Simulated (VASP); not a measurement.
# Neighbours in FeClO, shell by shell

FeClO (space group Pmmn, No. 59), a = 3.276 Å, b = 3.853 Å and c = 8.066 Å. Cell and atoms were relaxed with r²SCAN in VASP.

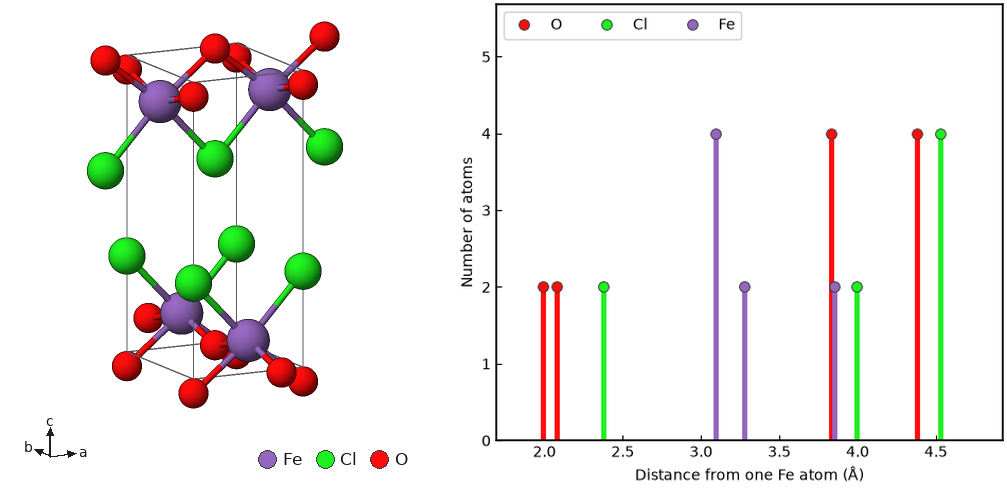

Counting outward from one Fe, the atoms come in shells: 2 O at 1.99 Å, 2 O at 2.08 Å, 2 Cl at 2.37 Å and 4 Fe at 3.09 Å. These are the distances at which a pair distribution function of the crystal peaks. The nearest other Fe atoms lie 3.09 Å away, 1.55 times as far as the first shell.

| distance (Å) | element | atoms |
| --- | --- | --- |
| 1.990 | O | 2 |
| 2.077 | O | 2 |
| 2.375 | Cl | 2 |
| 3.092 | Fe | 4 |
| 3.276 | Fe | 2 |
| 3.834 | O | 4 |
| 3.853 | Fe | 2 |
| 3.993 | Cl | 2 |
| 4.377 | O | 4 |
| 4.526 | Cl | 4 |

The relaxed cell's volume is 3.0 % larger than the measured one.

The run (VASP, cell relaxation, r2SCAN, spin-polarised, FeClO, 6 atoms, k-mesh 7×6×3, cutoff 560 eV) took 42 min on 2 MPI ranks of Intel Xeon 6975P-C (Granite Rapids), shared host.
